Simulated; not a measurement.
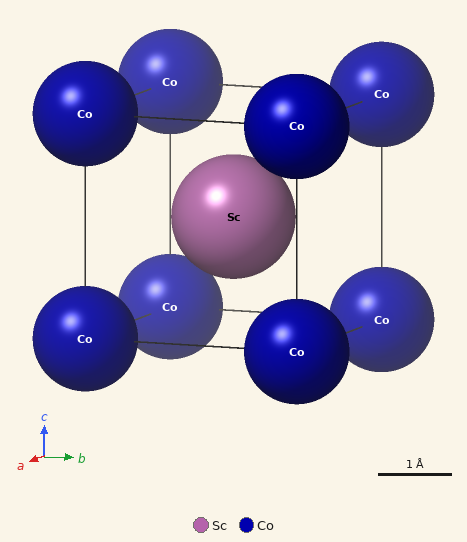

**Figure 1.** The structure (spheres-only view of the cell of the calculation, seen slightly off an axis). An atom can appear more than once, as a periodic image.

Run report: ScCo, single-point calculation (part 1 of 2)

ScCo (Pm-3m, 2 atoms in the cell), computed with DFT, LDA, PAW with the program's default frozen-core files, scalar-relativistic, spin-polarised.

The structure derives from an entry of the Crystallography Open Database. It belongs to a series of runs on one base structure; here: free moments from the typed start, PAW files.

### Input
```yaml
crystal:
  lattice:
    - [3.145, 0.0, 0.0]
    - [0.0, 3.145, 0.0]
    - [0.0, 0.0, 3.145]
  atoms:
    - { symbol: Sc, position: [0.5, 0.5, 0.5] }
    - { symbol: Co, position: [0.0, 0.0, 0.0], spin: 2.0 }
magnetization:
  spin_polarized: true
kpoints:
  mp_grid: { grid: [10, 10, 10] }
scf:
  occupations: { method: fermi_dirac, width: 0.05 }
  lower_state_search: "off"
hamiltonian:
  xc: lda
  pseudopotentials: { kind: paw }
output:
  forces: true
  stress: true
  eigenvalues: true
  write_density: true
  write_potential: true
  elf: true
  volumetric_format: npy
```

Machine: 2 threads of Intel Xeon (Granite Rapids), 32 GiB of memory available, shared host.

Launched with:
```bash
dft run input.yaml --threads 2 --pin off --max-ram 5120MiB --backend cpu --events-out ev --progress --plain --runs-dir out
```

### What the program printed
```
Engine: dft, x86_64-unknown-linux-gnu
Pseudopotentials: kind: paw
Pseudopotential: Sc, paw, valence charge 11, recommended cutoff 420 eV (normal), Sc.paw
Pseudopotential: Co, paw, valence charge 17, recommended cutoff 420 eV (normal), Co.paw
Functional definition: SPW92
  exchange = slater_x
  correlation = pw_c
Crystal: 2 atoms, lattice volume = 31.107 Å³
Basis set: ecut = 420 eV, 619 PW (Γ)
Bands: 19, of which v1, the nominal top of the filled ones, is band 14 counted from 1 (13 counted from 0)
Symmetry: 48 space group operations
Space group: Pm-3m (ITA 221), of the structure as read, at distance tolerance 3.1e-5 Å
Magnetic group: BNS 221.92 (UNI 1594), of the structure as read, at distance tolerance 3.1e-5 Å
k-points: 56 of 1000
Non-local potential: Sc, projectors of the file, l = 0: 3, l = 1: 2, l = 2: 3, l = 3: 1
Non-local potential: Co, projectors of the file, l = 0: 3, l = 1: 2, l = 2: 3, l = 3: 1
PAW form: soft (Blöchl's): semilocal exchange-correlation on the pseudo side does not see the compensation charge
PAW frozen core: Sc, regenerated for the run's functional, and the local potential with it (the file was generated under x = pbe(κ = 0.804, μ = 0.2195149727645171), c = pbe(β = 0.06672455060314922))
PAW frozen core: Co, regenerated for the run's functional, and the local potential with it (the file was generated under x = pbe(κ = 0.804, μ = 0.2195149727645171), c = pbe(β = 0.06672455060314922))
PAW one-centre angular grid: Sc, 590 points (default); XC on 64 Gauss nodes
PAW one-centre angular grid: Co, 590 points (default); XC on 64 Gauss nodes
Initial density: superposition of atomic densities (chi_scale 0.1, normalization cell)
Starting moments: Σ|m| = 2 μB on 1 of 2 sites
Initial wavefunctions: pseudopotential atomic-orbital guess
Functional: x = slater, c = lda
SCF iter   1: F=—  HF=-7153.018136 eV  |F-HF|=—  |Δ(HF+E_count)|=         —  Δρ=1.74e-1 (↑4.24e-2 ↓1.74e-1)  dr2=8.87e0  dr2_m=2.72e0  M=0.412 μB ∫|m|=0.869 μB  β_m=0.30  ethr=3.10e-3  ⟨swp⟩=3.4  Hψ=8172  notcnv=0
preconditioner: auto → none  [metal: Δε(μ)=0.020 eV  Ē_g=13.180 eV  σ=0.050 eV  W_gap=0.10  n_scr=6 (ndim 8)  ℏωp=28.2 eV  f_vac=0.000  D(μ)=0.84/eV (n_scr^D=6)  sad-step TF]
SCF iter   2: F=—  HF=-7152.866541 eV  |F-HF|=—  |Δ(HF+E_count)|=   1.52e-1  Δρ=1.29e-1 (↑1.29e-1 ↓5.60e-2)  dr2=5.53e0  dr2_m=5.21e-1  M=0.569 μB ∫|m|=1.366 μB  β_m=0.30  ethr=3.10e-3  ⟨swp⟩=2.1  Hψ=5126  notcnv=0  defer=40
SCF iter   3: F=—  HF=-7152.405743 eV  |F-HF|=—  |Δ(HF+E_count)|=   4.61e-1  Δρ=5.02e-2 (↑4.65e-2 ↓5.02e-2)  dr2=2.24e-1  dr2_m=6.20e-1  M=0.416 μB ∫|m|=1.107 μB  β_m=0.30  ethr=3.10e-3  ⟨swp⟩=2.1  Hψ=4125  notcnv=0  defer=31
SCF iter   4: F=—  HF=-7152.404573 eV  |F-HF|=—  |Δ(HF+E_count)|=   1.17e-3  Δρ=4.34e-2 (↑4.34e-2 ↓2.15e-2)  dr2=2.05e-1  dr2_m=2.72e-1  M=0.418 μB ∫|m|=1.154 μB  β_m=0.30  ethr=8.01e-4  ⟨swp⟩=2.2  Hψ=3528  notcnv=0  defer=30
SCF iter   5: F=—  HF=-7152.444066 eV  |F-HF|=—  |Δ(HF+E_count)|=   3.95e-2  Δρ=4.76e-2 (↑1.92e-2 ↓4.76e-2)  dr2=3.55e-1  dr2_m=3.00e-1  M=0.345 μB ∫|m|=0.983 μB  β_m=0.30  ethr=7.32e-4  ⟨swp⟩=2.1  Hψ=3378  notcnv=0  defer=30
SCF iter   6: F=—  HF=-7152.433713 eV  |F-HF|=—  |Δ(HF+E_count)|=   1.04e-2  Δρ=2.71e-2 (↑2.71e-2 ↓2.03e-2)  dr2=1.70e-2  dr2_m=1.59e-1  M=0.324 μB ∫|m|=0.989 μB  β_m=0.30  ethr=7.32e-4  ⟨swp⟩=2.0  Hψ=3301  notcnv=0  defer=33
SCF iter   7: F=—  HF=-7152.443621 eV  |F-HF|=—  |Δ(HF+E_count)|=   9.91e-3  Δρ=2.14e-2 (↑2.12e-2 ↓2.14e-2)  dr2=1.24e-4  dr2_m=1.29e-1  M=0.290 μB ∫|m|=0.923 μB  β_m=0.30  ethr=6.07e-5  ⟨swp⟩=1.5  Hψ=2710  notcnv=0  defer=33
Mixer restart at iter 7: flushing history
spin-set hold released at iteration 7 (site moments contracting): the magnetisation degrees of freedom join the quasi-Newton model from the next iteration; the mixer history was flushed
SCF iter   8: F=—  HF=-7152.451734 eV  |F-HF|=—  |Δ(HF+E_count)|=   8.11e-3  Δρ=1.89e-2 (↑1.89e-2 ↓1.85e-2)  dr2=1.46e-4  dr2_m=9.96e-2  M=0.263 μB ∫|m|=0.871 μB  β_m=0.31  ethr=4.44e-7  ⟨swp⟩=2.0  Hψ=3693  notcnv=0  defer=33
SCF iter   9: F=—  HF=-7152.475746 eV  |F-HF|=—  |Δ(HF+E_count)|=   2.40e-2  Δρ=1.90e-2 (↑9.95e-4 ↓1.90e-2)  dr2=9.53e-2  dr2_m=2.51e-2  M=0.216 μB ∫|m|=0.676 μB  β_m=0.40  ethr=4.44e-7  ⟨swp⟩=2.8  Hψ=3995  notcnv=0  defer=33
SCF iter  10: F=—  HF=-7152.475518 eV  |F-HF|=—  |Δ(HF+E_count)|=   2.29e-4  Δρ=6.03e-3 (↑5.55e-3 ↓6.03e-3)  dr2=2.06e-2  dr2_m=3.66e-3  M=0.143 μB ∫|m|=0.499 μB  β_m=0.50  ethr=4.44e-7  ⟨swp⟩=2.8  Hψ=4834  notcnv=0  defer=32
SCF iter  11: F=—  HF=-7152.477220 eV  |F-HF|=—  |Δ(HF+E_count)|=   1.70e-3  Δρ=3.16e-3 (↑3.16e-3 ↓1.92e-3)  dr2=1.09e-3  dr2_m=1.62e-3  M=0.155 μB ∫|m|=0.484 μB  β_m=0.75  ethr=4.44e-7  ⟨swp⟩=2.0  Hψ=4038  notcnv=0  defer=31
SCF iter  12: F=—  HF=-7152.480331 eV  |F-HF|=—  |Δ(HF+E_count)|=   3.11e-3  Δρ=2.21e-3 (↑2.21e-3 ↓1.15e-3)  dr2=6.65e-4  dr2_m=7.50e-4  M=0.126 μB ∫|m|=0.338 μB  β_m=0.69  ethr=4.44e-7  ⟨swp⟩=2.7  Hψ=3943  notcnv=0  defer=31
SCF iter  13: F=—  HF=-7152.480838 eV  |F-HF|=—  |Δ(HF+E_count)|=   5.07e-4  Δρ=1.48e-3 (↑1.48e-3 ↓1.01e-3)  dr2=7.75e-5  dr2_m=4.35e-4  M=0.108 μB ∫|m|=0.275 μB  β_m=0.84  ethr=4.44e-7  ⟨swp⟩=2.1  Hψ=3600  notcnv=0  defer=31
SCF iter  14: F=—  HF=-7152.481377 eV  |F-HF|=—  |Δ(HF+E_count)|=   5.39e-4  Δρ=5.81e-4 (↑4.76e-4 ↓5.81e-4)  dr2=9.39e-6  dr2_m=7.82e-5  M=0.073 μB ∫|m|=0.171 μB  β_m=0.84  ethr=2.77e-7  ⟨swp⟩=2.1  Hψ=3786  notcnv=0  defer=31
SCF iter  15: F=—  HF=-7152.481567 eV  |F-HF|=—  |Δ(HF+E_count)|=   1.90e-4  Δρ=2.75e-4 (↑2.75e-4 ↓8.50e-5)  dr2=1.87e-5  dr2_m=6.04e-6  M=0.027 μB ∫|m|=0.060 μB  β_m=0.96  ethr=3.35e-8  ⟨swp⟩=3.0  Hψ=4316  notcnv=0  defer=31
SCF iter  16: F=—  HF=-7152.481581 eV  |F-HF|=—  |Δ(HF+E_count)|=   1.41e-5  Δρ=8.72e-5 (↑3.46e-5 ↓8.72e-5)  dr2=6.43e-7  dr2_m=1.01e-6  M=0.014 μB ∫|m|=0.033 μB  β_m=0.97  ethr=3.35e-8  ⟨swp⟩=2.0  Hψ=3690  notcnv=0  defer=31
SCF iter  17: F=—  HF=-7152.481585 eV  |F-HF|=—  |Δ(HF+E_count)|=   3.65e-6  Δρ=3.57e-5 (↑2.74e-5 ↓3.57e-5)  dr2=1.44e-8  dr2_m=2.83e-7  M=0.008 μB ∫|m|=0.018 μB  β_m=0.98  ethr=3.57e-10  ⟨swp⟩=7.5  Hψ=14042  notcnv=0
iter 18 did not close the SCF: its close was put off for a magnetic moment that had not settled (scf_convergence_deferred on its scf_iter line)
SCF iter  18: F=-7152.481586 eV  HF=-7152.481586 eV  |F-HF|=1.17e-8  |Δ(HF+E_count)|=   1.03e-6  Δρ=1.80e-5 (↑1.57e-5 ↓1.80e-5)  dr2=1.06e-9  dr2_m=8.07e-8  M=0.004 μB ∫|m|=0.009 μB  β_m=0.99  ethr=5.15e-11  ⟨swp⟩=9.1  Hψ=14567  notcnv=0
iter 19 did not close the SCF: its close was put off for a magnetic moment that had not settled (scf_convergence_deferred on its scf_iter line)
SCF iter  19: F=-7152.481586 eV  HF=-7152.481586 eV  |F-HF|=8.95e-10  |Δ(HF+E_count)|=   3.97e-7  Δρ=4.69e-6 (↑4.69e-6 ↓2.56e-6)  dr2=1.36e-9  dr2_m=3.66e-9  M=0.001 μB ∫|m|=0.002 μB  β_m=0.88  ethr=3.78e-12  ⟨swp⟩=4.7  Hψ=13038  notcnv=0
iter 20 did not close the SCF: its close was put off for a magnetic moment that had not settled (scf_convergence_deferred on its scf_iter line)
SCF iter  20: F=-7152.481586 eV  HF=-7152.481586 eV  |F-HF|=6.75e-10  |Δ(HF+E_count)|=   1.69e-8  Δρ=1.98e-6 (↑4.03e-7 ↓1.98e-6)  dr2=7.93e-10  dr2_m=3.43e-10  M=0.000 μB ∫|m|=0.001 μB  β_m=0.85  ethr=3.78e-12  ⟨swp⟩=4.2  Hψ=11372  notcnv=0
SCF iter  21: F=-7152.481586 eV  HF=-7152.481586 eV  |F-HF|=3.64e-12  |Δ(HF+E_count)|=   1.42e-9  Δρ=3.10e-7 (↑1.62e-7 ↓3.10e-7)  dr2=1.10e-11  dr2_m=1.54e-11  M=-0.000 μB ∫|m|=0.000 μB  ethr=2.83e-12  ⟨swp⟩=4.4  Hψ=10813  notcnv=0
WARN: the starting moments were not kept: the SCF closed with an absolute magnetisation of 1.3e-4 μB, where they sum to 2 μB in size (1 site). That is at most 0.1 of that sum. Measured as dr2_m measures the in/out step, that magnetisation stands 2.4e-8 eV from none, at or under the dr2_threshold of 1.0e-7 eV: it is no larger than a step whose dr2_m would equal this threshold. The system may hold no moment; this SCF shows only that its start led to no more than that. To try another start: raise the starting moments (crystal.atoms[].spin, magnetization.per_species, magnetization.initial_magnetization, or on a non-collinear deck that types none of these the spinor_matrix: blocks that start its atoms; where the total moment is fixed, keep their sum and leave initial_magnetization as it is; typed ones take the place of any that the run laid by itself, positive ones on a crystal's lanthanoids without a Hubbard term where scf.initial_density.shell_occupations: [] is typed) or, if the notice of its spin-set hold's release reads "site moments contracting" or "site moments show no strong build", lengthen the hold (scf.mixing.spin_hold: { on: { confirm: 4 } }). Each may lead to a state that holds a moment. A second SCF, from the converged charge density, with the starting moments and any scf.initial_density.shell_occupations laid on it anew, would have followed, and was not run: the deck does not ask for one (magnetization.retry_lost_moments is false, the default). To let it run, set magnetization.retry_lost_moments: true and run the deck again, where that key's refused combinations let it; where memory then withholds it, that run's warning says so.
SCF 1 converged in 21 iterations: F = -7152.481586 eV  dr2 = 1.10e-11
  greatest PAW one-centre occupation: 1.001 electrons in one spin orbital (limit 2), on the Co atom at site 1 (counted from 0), in its partial waves of l = 1
```

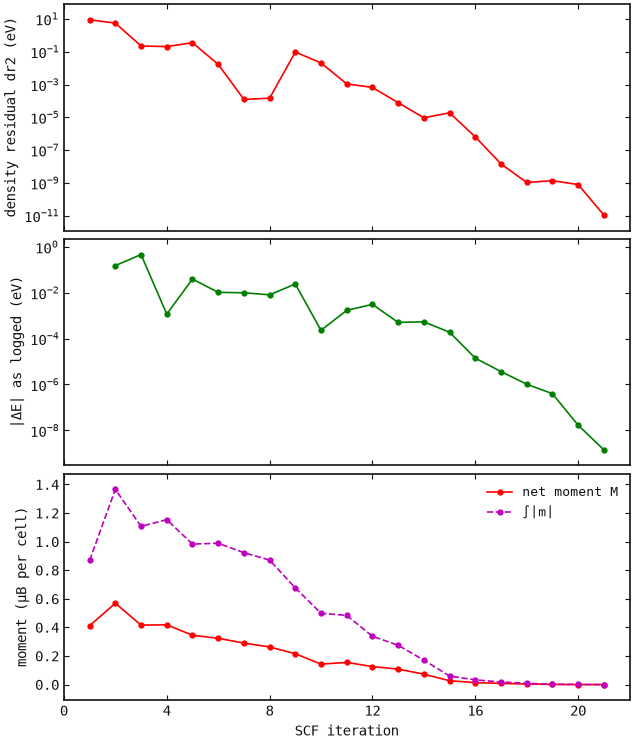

**Figure 2.** Convergence of the self-consistent field: density residual dr2, size of the energy change and magnetic moment against the SCF iteration. The residual comes down, with one marked jump up, by a factor of about 700, at step 9. The net moment goes from 0.4 to 0.0 μB per cell, and ∫|m| falls to zero.

Cost: the run behind this (2 atoms in its input) took 3.1 s (wall time) on 2 threads of Intel Xeon 6975P-C (Granite Rapids). The machine was shared, and the program was a development build.
